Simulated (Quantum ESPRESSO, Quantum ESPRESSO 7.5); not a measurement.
**Work function and surface energy of Au(100) against thickness**

How thick must a slab of Au(100) be?

Calculated with Quantum ESPRESSO 7.5; plane-wave DFT, PBE, GBRV ultrasoft pseudopotentials.

**What experiment says.**

For Au (clean (100) face, which reconstructs), “Properties of real metallic surfaces: Effects of density functional semilocality and van der Waals nonlocality” (2017, arxiv:1702.08515) quotes earlier work: work function (clean (100) face, which reconstructs) 5.22 eV.

## 1. Starting point

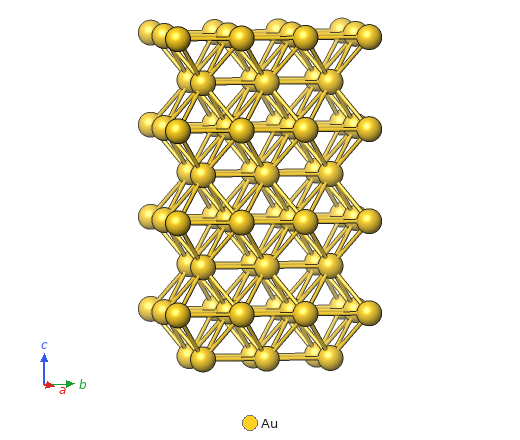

The starting structure, seen from the side, with the c axis up (gold yellow). 2×3×1 cells are drawn. Some periodic images of atoms are drawn too.

The cell holds 8 atoms: 8 Au. Its edges and angles: a = 2.885 Å, b = 2.885 Å, c = 29.280 Å, α = 90.0°, β = 90.0°, γ = 90.0°. It derives from Au. Vacuum lies along c.

As a file:

```xyz
8
Lattice="2.8850 0.0000 0.0000 0.0000 2.8850 0.0000 0.0000 0.0000 29.2800" Properties=species:S:1:pos:R:3
Au    1.4425    1.4425    7.5000
Au    0.0000    0.0000    9.5400
Au    1.4425    1.4425   11.5800
Au    0.0000    0.0000   13.6200
Au    1.4425    1.4425   15.6600
Au    0.0000    0.0000   17.7000
Au    1.4425    1.4425   19.7400
Au    0.0000    0.0000   21.7800
```

## 2. Running the series

ASE writes the inputs, starts pw.x and reads the results. Under ESM bc1 the zero of energy of a symmetric slab is the vacuum, so the work function is minus the Fermi level.

run.py

```python
import json
import numpy as np
from ase.build import fcc100
from ase.calculators.espresso import Espresso, EspressoProfile

profile = EspressoProfile(command='mpirun -n 4 pw.x -nk 4', pseudo_dir='../pseudo')
pseudopotentials = {'Au': 'au_pbe_v1.uspp.F.UPF'}
system = {'ecutwfc': 40, 'ecutrho': 200, 'occupations': 'smearing', 'smearing': 'mv', 'degauss': 0.02}


def calculator(name, kpts, **extra):
    data = dict(control=dict(tprnfor=True, verbosity='high', disk_io='none'),
                system=system | extra,
                electrons=dict(conv_thr=1e-07, mixing_beta=0.4, mixing_mode='local-TF',
                               electron_maxstep=100))
    return Espresso(profile=profile, directory=name, pseudopotentials=pseudopotentials, kpts=kpts, input_data=data)


def centre(atoms):
    z = atoms.positions[:, 2]
    atoms.positions[:, 2] -= (z.max() + z.min()) / 2  # ESM wants the slab about z = 0
    return atoms


rows = []
for n in [3, 4, 5, 6, 7, 8]:
    slab = centre(fcc100('Au', size=(1, 1, n), a=4.08, vacuum=7.5, periodic=True))
    slab.set_initial_magnetic_moments([0.0] * n)
    slab.calc = calculator(f'n{n}', (10, 10, 1), assume_isolated='esm', esm_bc='bc1')
    energy = slab.get_potential_energy()
    work = -slab.calc.get_fermi_level()
    force = slab.get_forces()[-1, 2]
    rows.append([n, energy, work, force])
    print(f'{n} layers: E = {energy:.5f} eV, work function {work:.3f} eV, force on the top atom {force:+.3f} eV/A')

n, energy = np.array(rows)[:, :2].T
slope, offset = np.polyfit(n[1:], energy[1:], 1)
area = np.linalg.norm(np.cross(*slab.cell[:2]))
gamma = offset / (2 * area) * 16.0218
print(f'bulk energy from the slope {slope:.5f} eV an atom; unrelaxed surface energy {gamma:.3f} J/m^2')
json.dump(dict(rows=rows, slope=slope, gamma=gamma), open('result.json', 'w'))
```

Run with:

```
$ OMP_NUM_THREADS=1 python run.py
```

What it wrote:

```text
3 layers: E = -4692.57099 eV, work function 5.087 eV, force on the top atom +0.355 eV/A
4 layers: E = -6257.02835 eV, work function 5.031 eV, force on the top atom +0.311 eV/A
5 layers: E = -7821.50556 eV, work function 4.988 eV, force on the top atom +0.294 eV/A
6 layers: E = -9385.95433 eV, work function 5.071 eV, force on the top atom +0.312 eV/A
7 layers: E = -10950.45703 eV, work function 5.097 eV, force on the top atom +0.340 eV/A
8 layers: E = -12514.88471 eV, work function 5.053 eV, force on the top atom +0.343 eV/A
bulk energy from the slope -1564.46642 eV an atom; unrelaxed surface energy 0.801 J/m^2
```

Run time: 17 min. Hardware: 4 MPI ranks of Arm Neoverse N1, shared host; peak memory 1.1 GiB; 69 min of CPU time.

The input that ASE wrote for the first run, and its log:

```
&CONTROL
   verbosity        = 'high'
   tprnfor          = .true.
   disk_io          = 'none'
   pseudo_dir       = '../pseudo'
/
&SYSTEM
   ecutwfc          = 40
   ecutrho          = 200
   occupations      = 'smearing'
   degauss          = 0.02
   smearing         = 'mv'
   assume_isolated  = 'esm'
   esm_bc           = 'bc1'
   ntyp             = 1
   nat              = 3
   ibrav            = 0
/
&ELECTRONS
   electron_maxstep = 100
   conv_thr         = 1e-07
   mixing_mode      = 'local-TF'
   mixing_beta      = 0.4
/
&IONS
/
&CELL
/
&FCP
/
&RISM
/
ATOMIC_SPECIES
Au 196.966569 au_pbe_v1.uspp.F.UPF

K_POINTS automatic
10 10 1  0 0 0

CELL_PARAMETERS angstrom
2.88499566724111 0.00000000000000 0.00000000000000
0.00000000000000 2.88499566724111 0.00000000000000
0.00000000000000 0.00000000000000 19.08000000000000

ATOMIC_POSITIONS angstrom
Au 0.0000000000 0.0000000000 -2.0400000000  
Au 1.4424978336 1.4424978336 0.0000000000  
Au 0.0000000000 0.0000000000 2.0400000000
```

```text
Program PWSCF v.7.5 starts
[citation notice left out]

     Parallel version (MPI & OpenMP), running on       4 processor cores
     Number of MPI processes:                 4
     Threads/MPI process:                     1

     MPI processes distributed on     1 nodes
[... 1 line left out ...]

Warning: card &CELL ignored
Warning: card &FCP ignored
Warning: card &RISM ignored

     Current dimensions of program PWSCF are:
     Max number of different atomic species (ntypx) = 10
     Max number of k-points (npk) =  40000
     Max angular momentum in pseudopotentials (lmaxx) =  4
     Message from routine setup:
     using ibrav=0 with symmetry is DISCOURAGED, use correct ibrav instead

     K-points division:     npool     =       4
     Subspace diagonalization in iterative solution of the eigenvalue problem:
     a serial algorithm will be used

     G-vector sticks info
     --------------------
     sticks:   dense  smooth     PW     G-vecs:    dense   smooth      PW
     Sum         481     373    121                51331    36613    6601

     Using Slab Decomposition

     bravais-lattice index     =            0
     lattice parameter (alat)  =       5.4519  a.u.
     unit-cell volume          =    1071.6804 (a.u.)^3
     number of atoms/cell      =            3
     number of atomic types    =            1
     number of electrons       =        33.00
     number of Kohn-Sham states=           21
     kinetic-energy cutoff     =      40.0000  Ry
     charge density cutoff     =     200.0000  Ry
     scf convergence threshold =      1.0E-07
     mixing beta               =       0.4000
     number of iterations used =            8  local-TF  mixing
     Exchange-correlation= SLA  PW   PBE  PBE
                           (   1   4   3   4   0   0   0)

     Effective Screening Medium Method
     =================================
     Boundary Conditions: Vacuum-Slab-Vacuum
     total charge in unit cell        =   0.0000
     grid points for fit at edges     =        4

[... 10 lines left out ...]
     PseudoPot. # 1 for Au read from file:
     ../pseudo/au_pbe_v1.uspp.F.UPF
     Pseudo is Ultrasoft + core correction, Zval = 11.0
     Generated by new atomic code, or converted to UPF format
     Using radial grid of  985 points,  7 beta functions with:
                l(1) =   0
                l(2) =   0
                l(3) =   1
                l(4) =   1
                l(5) =   2
                l(6) =   2
                l(7) =   3
     Q(r) pseudized with  6 coefficients,  rinner =    1.900   1.900   1.900
                                                       1.900   1.900   1.900
                                                       1.900

     atomic species   valence    mass     pseudopotential
     Au               11.00   196.96657     Au( 1.00)

     16 Sym. Ops., with inversion, found

[... 519 lines left out ...]

   -13.9235 -11.7086 -11.6145 -11.4163 -10.4187  -9.8491  -9.2013  -9.2013
    -8.5705  -8.3726  -7.9528  -7.9026  -7.9026  -7.2366  -6.9893  -6.9338
    -6.9338  -6.1365  -3.7195  -1.0240  -0.2518

     occupation numbers
     1.0000   1.0000   1.0000   1.0000   1.0000   1.0000   1.0000   1.0000
     1.0000   1.0000   1.0000   1.0000   1.0000   1.0000   1.0000   1.0000
     1.0000   1.0000   0.0000   0.0000   0.0000

[... 160 lines left out ...]

     the Fermi energy is    -5.0868 ev

!    total energy              =    -344.89763632 Ry
     estimated scf accuracy    <       0.00000003 Ry
     smearing contrib. (-TS)   =      -0.00062598 Ry
     internal energy E=F+TS    =    -344.89701033 Ry

     The total energy is F=E-TS. E is the sum of the following terms:
     one-electron contribution =    1754.59992374 Ry
     hartree contribution      =    -860.65091607 Ry
     xc contribution           =    -186.62863702 Ry
     ewald contribution        =   -1052.21738098 Ry

     convergence has been achieved in  16 iterations

     negative rho (up, down):  7.091E-05 0.000E+00

     Forces acting on atoms (cartesian axes, Ry/au):

     atom    1 type  1   force =     0.00000000    0.00000000   -0.01380784
     atom    2 type  1   force =     0.00000000    0.00000000    0.00000000
     atom    3 type  1   force =     0.00000000    0.00000000    0.01380784
     The non-local contrib.  to forces
     atom    1 type  1   force =     0.00000000    0.00000000    0.03313790
     atom    2 type  1   force =     0.00000000    0.00000000    0.00000000
     atom    3 type  1   force =     0.00000000    0.00000000   -0.03313790
     The ionic contribution  to forces
     atom    1 type  1   force =    -0.00000000   -0.00000000 -100.32794736
     atom    2 type  1   force =     0.00000000    0.00000000   -0.00000000
     atom    3 type  1   force =    -0.00000000   -0.00000000  100.32794736
     The local contribution  to forces
     atom    1 type  1   force =    -0.00000000   -0.00000000  100.25164804
     atom    2 type  1   force =     0.00000000    0.00000000   -0.00000036
     atom    3 type  1   force =    -0.00000000    0.00000000 -100.25164876
     The core correction contribution to forces
     atom    1 type  1   force =    -0.00000000   -0.00000000    0.03018276
     atom    2 type  1   force =     0.00000000    0.00000000    0.00000000
     atom    3 type  1   force =    -0.00000000   -0.00000000   -0.03018276
     The Hubbard contrib.    to forces
     atom    1 type  1   force =     0.00000000    0.00000000    0.00000000
     atom    2 type  1   force =     0.00000000    0.00000000    0.00000000
     atom    3 type  1   force =     0.00000000    0.00000000    0.00000000
     The SCF correction term to forces
     atom    1 type  1   force =    -0.00000000    0.00000000   -0.00082955
     atom    2 type  1   force =     0.00000000   -0.00000000    0.00000000
     atom    3 type  1   force =     0.00000000   -0.00000000    0.00082955

     Total force =     0.019527     Total SCF correction =     0.001173
     Message from routine punch:
     Nothing written, as per user request (disk_io='none')

[... 1 line left out ...]

[... 1 line left out ...]

[... 1 line left out ...]

[... 3 lines left out ...]

[... 1 line left out ...]

[... 2 lines left out ...]

[... 1 line left out ...]

[... 1 line left out ...]

=------------------------------------------------------------------------------=
   JOB DONE.
=------------------------------------------------------------------------------=
```

Read from the output:

```
surface energy                     : 0.8013 J/m²
work function of the thickest slab : 5.053 eV
```

The work function by layers:

```tsv
layers	work function (eV)
3.00	5.09
4.00	5.03
5.00	4.99
6.00	5.07
7.00	5.10
8.00	5.05
```

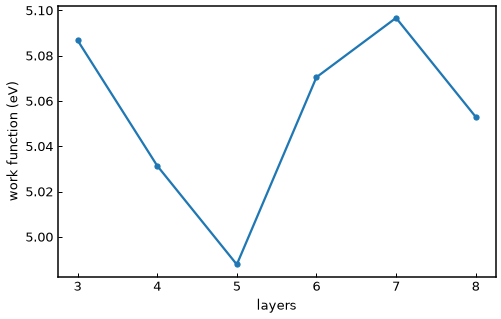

Work function, plotted against layers.

The force on the top atom along the normal by layers:

```tsv
layers	force on the top atom along the normal (eV/Å)
3.00	0.355
4.00	0.311
5.00	0.294
6.00	0.312
7.00	0.340
8.00	0.343
```

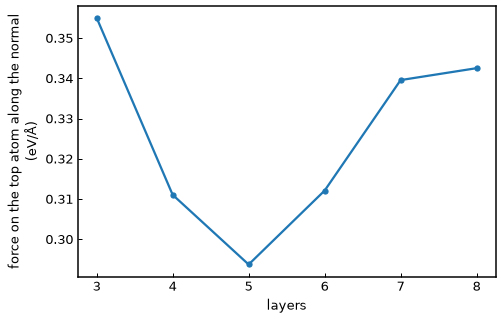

Force on the top atom along the normal against layers.

Energy less the bulk line's slope against layers:

```tsv
layers	energy less the bulk line's slope (meV)
3.00	828
4.00	837
5.00	827
6.00	844
7.00	808
8.00	847
```

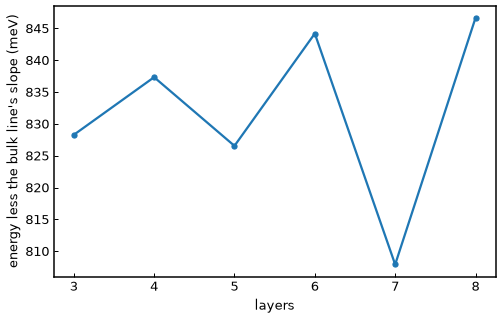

Energy less the bulk line's slope against layers.

## 3. The script: PBEsol, GBRV ultrasoft

Level of this step: plane-wave DFT, PBEsol, GBRV ultrasoft pseudopotentials (Quantum ESPRESSO 7.5).

run.py is the input of step 2 with these lines changed:

```diff
@@ -6,3 +6,3 @@
 profile = EspressoProfile(command='mpirun -n 4 pw.x -nk 4', pseudo_dir='../pseudo')
-pseudopotentials = {'Au': 'au_pbe_v1.uspp.F.UPF'}
+pseudopotentials = {'Au': 'au_pbesol_v1.uspp.F.UPF'}
 system = {'ecutwfc': 40, 'ecutrho': 200, 'occupations': 'smearing', 'smearing': 'mv', 'degauss': 0.02}
```

Run with:

```
$ OMP_NUM_THREADS=1 python run.py
```

What it wrote:

```text
3 layers: E = -4682.50589 eV, work function 5.224 eV, force on the top atom -0.121 eV/A
4 layers: E = -6243.74862 eV, work function 5.171 eV, force on the top atom -0.144 eV/A
5 layers: E = -7805.01319 eV, work function 5.126 eV, force on the top atom -0.172 eV/A
6 layers: E = -9366.24745 eV, work function 5.206 eV, force on the top atom -0.147 eV/A
7 layers: E = -10927.53464 eV, work function 5.231 eV, force on the top atom -0.132 eV/A
8 layers: E = -12488.74829 eV, work function 5.186 eV, force on the top atom -0.130 eV/A
bulk energy from the slope -1561.25208 eV an atom; unrelaxed surface energy 1.207 J/m^2
```

It took 18 min on 4 MPI ranks; peak memory 1.1 GiB; 72 min of CPU time.

This step gave:

| Property | Result |
| --- | --- |
| surface energy | 1.207 J/m² |
| work function of the thickest slab | 5.186 eV |

The work function by layers:

```tsv
layers	work function (eV)
3.00	5.22
4.00	5.17
5.00	5.13
6.00	5.21
7.00	5.23
8.00	5.19
```

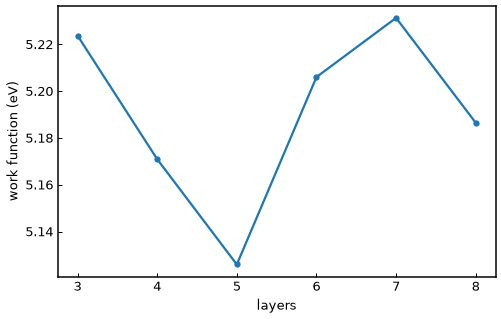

Work function, plotted against layers.

Force on the top atom along the normal against layers:

```tsv
layers	force on the top atom along the normal (eV/Å)
3.00	-0.121
4.00	-0.144
5.00	-0.172
6.00	-0.147
7.00	-0.132
8.00	-0.130
```

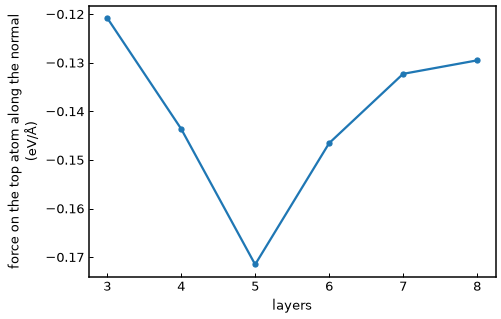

Force on the top atom along the normal, plotted against layers.

Energy less the bulk line's slope against layers:

```tsv
layers	energy less the bulk line's slope (meV)
3.00	1250
4.00	1260
5.00	1247
6.00	1265
7.00	1230
8.00	1268
```

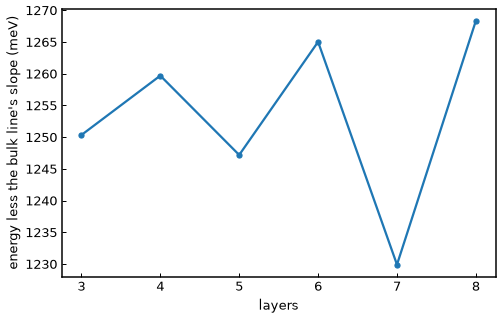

Energy less the bulk line's slope, plotted against layers.

## 4. A check by hand

γ = (E_N − N e_bulk)/(2A). The excess of the thickest slab is 0.847 eV and A = 8.323 Å²: 0.847/(2 × 8.323) × 16.02 = 0.81 J/m² (1 eV/Å² = 16.02 J/m²); the fit's intercept gives 0.80.

## 5. What came out

| Quantity | Value |
| --- | --- |
| work function of the thickest slab, PBE, GBRV ultrasoft | 5.05 eV |
| unrelaxed surface energy, PBE, GBRV ultrasoft | 0.80 J/m² |
| work function of the thickest slab, PBEsol, GBRV ultrasoft | 5.19 eV |
| unrelaxed surface energy, PBEsol, GBRV ultrasoft | 1.21 J/m² |

What this shows: The thickest slab gives a work function of 5.05 eV and the series an unrelaxed surface energy of 0.80 J/m² (PBE, GBRV ultrasoft). The work function swings by 0.11 eV over 3 to 8 layers and by 0.04 eV over the last step; confined states crossing the Fermi level and the finite mesh both contribute. From 6 layers on it stays within 0.1 eV. The force on the top atom of the thickest slab points outwards (0.34 eV/Å). Experiment, extrapolated from the liquid and averaged over faces, gives a surface energy of 1.50 J/m² (arxiv:0801.1077, 2008); the value here lies under it, as is usual for gradient-corrected functionals. The slabs are cut from the bulk at the tabulated lattice constant and not relaxed; the surface energy comes from a straight line through the energies of all but the thinnest slab. Spin-orbit coupling is left out; depending on the atoms that carry the levels of interest, it can split and shift them by tenths of an eV to an eV or more.

Calculation against experiment:

```
                                                 quantity  measured        PBE, GBRV     PBEsol, GBRV
work function (clean (100) face, which reconstructs) (eV)      5.22  5.05 (-0.17 eV)  5.19 (-0.03 eV)
```

Measured values from arxiv:1702.08515 (2017).

How well it matches: The grades are ours: good and fair within 3 and 7 % for the work function. Other measurements of the same face can differ from the value quoted by 0.1 to 0.2 eV.

[Logs are printed without paths, hosts, clocks, repeated set-up lines and the standing remarks that a program may print on its own settings, such as how far it seeks lower states.]

[Hosts, paths, dates, database ids (printed as entryN), source tags and the programs' standing remarks are cut or masked in the printed files.]

[Maps of the electrostatic potential energy from the unnamed code leave out the sawtooth potential of an applied field or a dipole correction, so their vacuum need not be flat; planar profiles and work functions include it.]
